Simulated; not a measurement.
**Single-point calculation of Ti₃Al**

Ti₃Al (4 atoms in the cell), computed with DFT, r2SCAN, paw_fr, spin-orbit coupling.

The structure derives from a Materials Project entry. Figures and captions count atoms from 1; the log counts them from 0 in places.

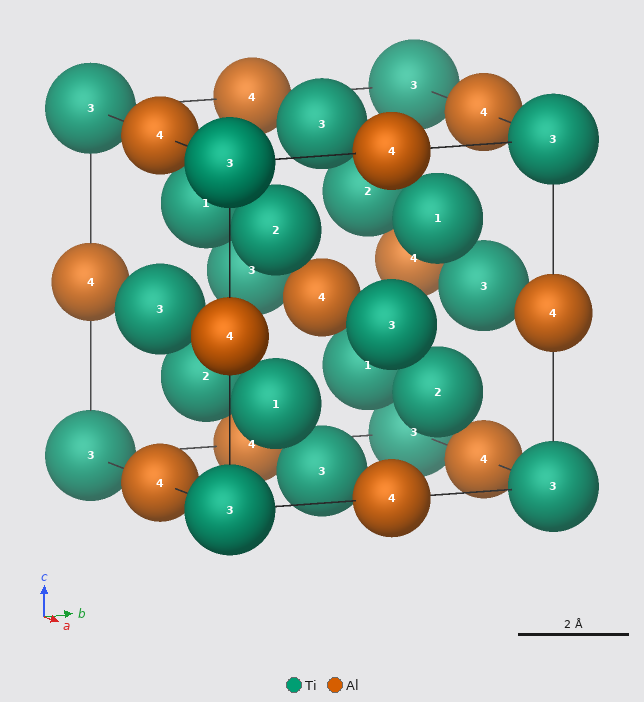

Figure 1. The input geometry (spheres-only view of the cell 4 times as large as that of the calculation, set on its symmetry axes, seen slightly off an axis; atoms are numbered from 1 in the order of the input).

**The input**
```yaml
crystal:
  lattice:
    - [0.0, 3.2124953376, 3.2124953376]
    - [3.2124953376, 0.0, 3.2124953376]
    - [3.2124953376, 3.2124953376, 0.0]
  atoms:
    - { symbol: Ti, position: [0.75, 0.75, 0.75] }
    - { symbol: Ti, position: [0.25, 0.25, 0.25] }
    - { symbol: Ti, position: [0.0, 0.0, 0.0] }
    - { symbol: Al, position: [0.5, 0.5, 0.5] }
kpoints:
  mp_grid: { grid: [12, 12, 12] }
hamiltonian:
  xc: r2scan
  pseudopotentials: { kind: paw_fr }
scf:
  occupations: { method: gaussian, width: 0.1 }
output:
  forces: true
  eigenvalues: true
  stress: true
accuracy: low
magnetization:
  noncollinear: true
  spin_orbit: true
```

Run on 1 thread of Intel Xeon (Granite Rapids), 192 GiB of memory available, shared host.

Launch command:
```bash
dft run input.yaml --threads 1 --pin off --max-ram 2560MiB --backend cpu --events-out ev --progress --plain --runs-dir out
```

**What the program printed**
```
settings of this run that can trade accuracy for cost: accuracy: low. Do not mix this run's numbers with those of runs without the same settings; the input reference describes each key
Engine: dft, x86_64-unknown-linux-gnu
Pseudopotentials: kind: paw_fr
Pseudopotential: Ti, paw_fr, valence charge 12, recommended cutoff 500 eV (meta_gga), Ti.paw#standard-fr
Pseudopotential: Al, paw_fr, valence charge 3, recommended cutoff 500 eV (meta_gga), Al.paw#standard-fr
Functional definition: r2SCAN
  parameter k0 = 0.174
  parameter k1 = 0.065
  parameter a1 = 4.9479
  exchange = r2scan_x(k0 = k0, k1 = k1, a1 = a1)
  correlation = r2scan_c
non-collinear run that drives no moment, with spin-orbit: no starting moment large enough to seed its density (crystal.atoms[].spin), no starting occupations that ask for one, no magnetisation constraint and no magnetic field, so the semilocal B_xc is pinned to zero
Crystal: 4 atoms, lattice volume = 66.307 Å³
Basis set: ecut = 500 eV, 1687 PW (Γ), exchange–correlation on 108×108×108 points (27 copies of the dense FFT grid, shifted against one another)
Bands: 48, of which v1, the nominal top of the filled ones, is band 39 counted from 1 (38 counted from 0)
Symmetry: 48 space group operations + 48 with time reversal
Magnetic group: BNS 225.117 (UNI 1619), of the structure as read, at distance tolerance 4.0e-5 Å
k-points: 72 of 1728
Projection manifold: j_resolved (fully-relativistic pseudo-atomic orbitals)
Non-local potential: Ti, projectors of the file, l = 0: 3, l = 1: 4, l = 2: 6, l = 3: 2
Non-local potential: Al, projectors of the file, l = 0: 2, l = 1: 4, l = 2: 2
PAW form: soft (Blöchl's): semilocal exchange-correlation on the pseudo side does not see the compensation charge
PAW frozen core: Ti, regenerated for the run's functional (the file was generated under x = pbe(κ = 0.804, μ = 0.2195149727645171), c = pbe(β = 0.06672455060314922))
PAW frozen core: Al, regenerated for the run's functional (the file was generated under x = pbe(κ = 0.804, μ = 0.2195149727645171), c = pbe(β = 0.06672455060314922))
PAW one-centre angular grid: Ti, 590 points (default); XC on 323 of its mesh's 2605 points in the sphere
PAW one-centre angular grid: Al, 302 points (default); XC on 224 Gauss nodes
Initial density: superposition of atomic densities (chi_scale 0.1, normalization cell, long waves kept (reshape's long-wave potential 0.00 eV rms))
Initial wavefunctions: pseudopotential atomic-orbital guess
Functional: x = r2scan, c = r2scan; τ floored in thin density (d = 2e-4 eV/Å³)
SCF iter   1: F=—  HF=-8052.028487 eV  |F-HF|=—  |Δ(HF+E_count)|=         —  Δρ=5.59e-2  dr2=2.25e0  dr2_τ=1.38e-2  dr2_m=0.00e0 (ungated)  ethr=3.10e-3  |M|=0.00e0 ∫|m|=0.00e0 μB  |m|>n=0.0e0 m-floor=0.0e0 τ_xc=0.0e0  β_m=0.30  ⟨swp⟩=5.1  Hψ=8667  notcnv=0
preconditioner: auto → Kerker (q_TF=auto, 2.497 Å⁻¹)  [metal: Δε(μ)=0.008 eV  Ē_g=3.488 eV  σ=0.100 eV  W_gap=0.05  n_scr=14 (ndim 8)  ℏωp=17.7 eV  f_vac=0.000  D(μ)=6.62/eV (n_scr^D=64)]
spin=Noncollinear: Kerker preconditioning applied to the charge; magnetization (m_x, m_y, m_z) channels mix plain (no charge-response kernel on spin).
SCF iter   2: F=—  HF=-8051.831186 eV  |F-HF|=—  |Δ(HF+E_count)|=   1.97e-1  Δρ=3.41e-2  dr2=8.21e-1  dr2_τ=3.77e-3  dr2_m=0.00e0 (ungated)  ethr=3.10e-3  |M|=0.00e0 ∫|m|=0.00e0 μB  |m|>n=0.0e0 m-floor=0.0e0 τ_xc=0.0e0  β_m=0.47  ⟨swp⟩=2.9  Hψ=3233  notcnv=0  defer=108
SCF iter   3: F=—  HF=-8051.706446 eV  |F-HF|=—  |Δ(HF+E_count)|=   1.25e-1  Δρ=2.24e-2  dr2=5.29e-1  dr2_τ=7.83e-3  dr2_m=0.00e0 (ungated)  ethr=2.10e-3  |M|=0.00e0 ∫|m|=0.00e0 μB  |m|>n=0.0e0 m-floor=0.0e0 τ_xc=0.0e0  β_m=0.42  ⟨swp⟩=2.5  Hψ=2691  notcnv=0  defer=108
SCF iter   4: F=—  HF=-8051.676609 eV  |F-HF|=—  |Δ(HF+E_count)|=   2.98e-2  Δρ=9.53e-3  dr2=6.41e-2  dr2_τ=6.93e-4  dr2_m=0.00e0 (ungated)  ethr=1.36e-3  |M|=0.00e0 ∫|m|=0.00e0 μB  |m|>n=0.0e0 m-floor=0.0e0 τ_xc=0.0e0  β_m=0.68  ⟨swp⟩=2.1  Hψ=2419  notcnv=0  defer=108
SCF iter   5: F=—  HF=-8051.674813 eV  |F-HF|=—  |Δ(HF+E_count)|=   1.80e-3  Δρ=4.56e-3  dr2=1.88e-2  dr2_τ=1.67e-4  dr2_m=0.00e0 (ungated)  ethr=1.64e-4  |M|=0.00e0 ∫|m|=0.00e0 μB  |m|>n=0.0e0 m-floor=0.0e0 τ_xc=0.0e0  β_m=0.71  ⟨swp⟩=2.0  Hψ=2484  notcnv=0  defer=108
SCF iter   6: F=—  HF=-8051.672400 eV  |F-HF|=—  |Δ(HF+E_count)|=   2.41e-3  Δρ=6.54e-4  dr2=3.31e-4  dr2_τ=3.83e-6  dr2_m=0.00e0 (ungated)  ethr=4.83e-5  |M|=0.00e0 ∫|m|=0.00e0 μB  |m|>n=0.0e0 m-floor=0.0e0 τ_xc=0.0e0  β_m=0.85  ⟨swp⟩=2.0  Hψ=2135  notcnv=0  defer=108
SCF iter   7: F=—  HF=-8051.672440 eV  |F-HF|=—  |Δ(HF+E_count)|=   3.97e-5  Δρ=2.37e-4  dr2=4.05e-5  dr2_τ=2.56e-7  dr2_m=0.00e0 (ungated)  ethr=8.49e-7  |M|=0.00e0 ∫|m|=0.00e0 μB  |m|>n=0.0e0 m-floor=0.0e0 τ_xc=0.0e0  β_m=0.93  ⟨swp⟩=2.0  Hψ=2222  notcnv=0  defer=108
SCF iter   8: F=—  HF=-8051.672401 eV  |F-HF|=—  |Δ(HF+E_count)|=   3.82e-5  Δρ=5.29e-5  dr2=2.88e-6  dr2_τ=8.35e-9  dr2_m=0.00e0 (ungated)  ethr=1.04e-7  |M|=0.00e0 ∫|m|=0.00e0 μB  |m|>n=0.0e0 m-floor=0.0e0 τ_xc=0.0e0  β_m=0.96  ⟨swp⟩=2.0  Hψ=2218  notcnv=0  defer=108
SCF iter   9: F=—  HF=-8051.672401 eV  |F-HF|=—  |Δ(HF+E_count)|=   2.03e-8  Δρ=1.77e-5  dr2=2.46e-7  dr2_τ=1.41e-9  dr2_m=0.00e0 (ungated)  ethr=7.37e-9  |M|=0.00e0 ∫|m|=0.00e0 μB  |m|>n=0.0e0 m-floor=0.0e0 τ_xc=0.0e0  β_m=0.98  ⟨swp⟩=2.0  Hψ=2189  notcnv=0  defer=108
SCF iter  10: F=-8051.672401 eV  HF=-8051.672401 eV  |F-HF|=8.37e-9  |Δ(HF+E_count)|=   7.66e-9  Δρ=3.31e-6  dr2=1.04e-8  dr2_τ=8.57e-11  dr2_m=0.00e0 (ungated)  ethr=2.56e-10  |M|=0.00e0 ∫|m|=0.00e0 μB  |m|>n=0.0e0 m-floor=0.0e0 τ_xc=0.0e0  ⟨swp⟩=9.5  Hψ=6681  notcnv=0
SCF 1 converged in 10 iterations: F = -8051.672401 eV  dr2 = 1.04e-8
  greatest PAW one-centre occupation: 1.001 electrons in one spin orbital (limit 2), on the Ti atom at site 1 (counted from 0), in its partial waves of l = 1
```

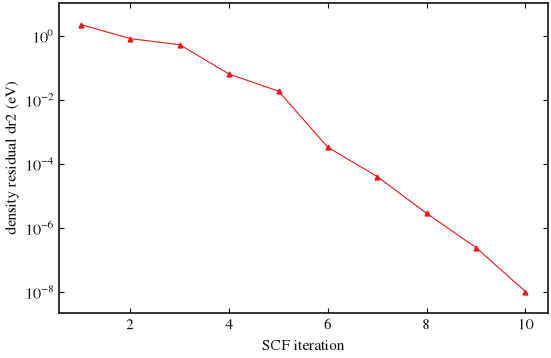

Figure 2. Convergence of the self-consistent field: density residual dr2 against the SCF iteration. The residual falls at every step.

```
SCF converged after 10 iterations
Magnetization: |M| = 0.0000 μB,  M = (+0.0000, +0.0000, +0.0000) μB
Absolute magnetization: 0.0000 μB (∫|m|)
  site 0: m = (+0.0000, +0.0000, +0.0000) μB, |m| = 0.0000 μB  (R = 1.15 Å)
  site 1: m = (+0.0000, +0.0000, +0.0000) μB, |m| = 0.0000 μB  (R = 1.15 Å)
  site 2: m = (+0.0000, +0.0000, +0.0000) μB, |m| = 0.0000 μB  (R = 1.15 Å)
  site 3: m = (+0.0000, +0.0000, +0.0000) μB, |m| = 0.0000 μB  (R = 1.15 Å)
Free energy (F): -8051.672401 eV
Harris-Foulkes:  -8051.672401 eV  (|F-HF|=8.37e-9)
Internal energy: -8051.633465 eV  (E = F + TS)
E sigma→0 (E₀):  -8051.652933 eV
Entropy (-TS):   -0.038936 eV (-9.734 meV/atom)
Fermi energy:    12.201958 eV
--- Per-component energies (eV) ---
  E_band       = -522.365189
  E_kinetic    = 842.778788
  E_local      = -2781.621503  (includes V_loc(G=0)·N_el)
  E_nonlocal   = 33.353381
  E_hartree    = 1165.069726
  E_xc         = -315.949511
  E_vxc        = -430.173710  (∫ρ·V_xc dr)
  E_paw        = -3642.043467  (= ΣΔE_a)
  E_vpaw       = -545.450011  (= ΣTr[D̂ρ^β])
  E_aug_tail   = 0.000275  (compensation charges beyond the density's cutoff)
  E_vtau       = 28.604146  (kinetic-family band-sum trace: ∫τ·v_τ [+ j·A + Jᵃ·Aᵃ] dr)
  E_ewald      = -3352.401358
  E_core_change = -0.819796  (= ΣΔE_core)
  E_smearing   = -0.038936  (= −TS)
  E_closure    = 0.000000  (closes the sum)
  Σ components = -8051.672401   (vs F -8051.672401, Δ=0.00e0)
--- Forces (eV/Å), atoms counted from 1 ---
  atom   1  Ti     0.00000000    -0.00000000    -0.00000000
  atom   2  Ti    -0.00000000     0.00000000     0.00000000
  atom   3  Ti     0.00000000    -0.00000000     0.00000000
  atom   4  Al    -0.00000000    -0.00000000    -0.00000000
  max |Σ_I F_I| component: 2.78e-17 eV/Å
--- Stress (GPa, compression-positive) ---
       -0.005955      -0.000000      -0.000000
        0.000000      -0.005955       0.000000
        0.000000      -0.000000      -0.005955
  P = ⅓ Tr σ = -0.0060 GPa (-0.060 kbar)
--- Band table (eV; the first three rows and the last of 72) ---
  k-point 0: bands = ["-46.7604", "-46.7604", "-46.6868", "-46.6868", "-46.4434", "-46.4434", "-22.4279", "-22.4279", "-22.4190", "-22.4190", "-22.0303", "-22.0303", "-21.7859", "-21.7859", "-21.7859", "-21.7859", "-21.7740", "-21.7740", "-21.7740", "-21.7740", "-21.3728", "-21.3728", "-21.3728", "-21.3728", "4.1659", "4.1659", "10.3954", "10.3954", "10.4103", "10.4103", "10.4103", "10.4103", "10.4206", "10.4206", "10.4206", "10.4206", "12.1751", "12.1751", "12.1927", "12.1927", "12.1927", "12.1927", "14.6831", "14.6831", "14.6831", "14.6831", "14.7006", "14.7006"]
  k-point 1: bands = ["-46.7582", "-46.7582", "-46.6875", "-46.6875", "-46.4449", "-46.4449", "-22.4263", "-22.4263", "-22.4200", "-22.4200", "-22.0423", "-22.0423", "-21.8028", "-21.8028", "-21.7929", "-21.7929", "-21.7588", "-21.7588", "-21.7504", "-21.7504", "-21.3789", "-21.3789", "-21.3712", "-21.3712", "4.2529", "4.2529", "10.2413", "10.2413", "10.2462", "10.2462", "10.2987", "10.2987", "10.6520", "10.6520", "10.6576", "10.6576", "12.1270", "12.1270", "12.1657", "12.1657", "12.1757", "12.1757", "14.5468", "14.5468", "14.5885", "14.5885", "14.5980", "14.5980"]
  k-point 2: bands = ["-46.7522", "-46.7522", "-46.6895", "-46.6895", "-46.4490", "-46.4490", "-22.4254", "-22.4254", "-22.4181", "-22.4181", "-22.0734", "-22.0734", "-21.8242", "-21.8242", "-21.7873", "-21.7873", "-21.7421", "-21.7421", "-21.7135", "-21.7135", "-21.3956", "-21.3956", "-21.3666", "-21.3666", "4.5084", "4.5084", "9.9903", "9.9903", "10.1475", "10.1475", "10.1520", "10.1520", "10.9516", "10.9516", "10.9583", "10.9583", "11.9547", "11.9547", "12.1216", "12.1216", "12.1334", "12.1334", "14.2732", "14.2732", "14.3486", "14.3486", "14.3512", "14.3512"]
  k-point 71: bands = ["-46.7066", "-46.7066", "-46.7066", "-46.7066", "-46.4779", "-46.4779", "-22.4234", "-22.4234", "-22.3845", "-22.3845", "-22.2602", "-22.2602", "-21.8235", "-21.8235", "-21.7459", "-21.7459", "-21.6876", "-21.6876", "-21.6368", "-21.6368", "-21.4058", "-21.4058", "-21.3915", "-21.3915", "6.8542", "6.8542", "8.9484", "8.9484", "8.9570", "8.9570", "9.8414", "9.8414", "11.1741", "11.1741", "11.8578", "11.8578", "11.8604", "11.8604", "12.3513", "12.3513", "12.9529", "12.9529", "12.9692", "12.9692", "13.1245", "13.1245", "14.0388", "14.0388"]
settings of this run that can trade accuracy for cost: accuracy: low. Do not mix this run's numbers with those of runs without the same settings; the input reference describes each key
```

**Key numbers**

```tsv
quantity	value
outcome	converged
space group (tolerance 0.01 Å)	Fm-3m (225)
electrons treated	39
free energy	−8051.6724 eV
Fermi energy	12.202 eV
gap on the k-point mesh	none (metallic)
net moment of the cell	0.00 μB
integrated absolute moment	0.00 μB
pressure	−0.01 GPa
largest force (length of the vector)	under 0.001 eV/Å
wall time	43 s
peak memory	0.89 GiB
```

Settings chosen away from the usual ones: accuracy set to low; hamiltonian.pseudopotentials set to {"kind": "paw_fr"}; magnetization set to {"noncollinear": true, "spin_orbit": true}; basis.ecutwfc removed. These settings are looser than, or depart from, a standard set-up, so the numbers are not reference values for this system. The input asks for low accuracy.
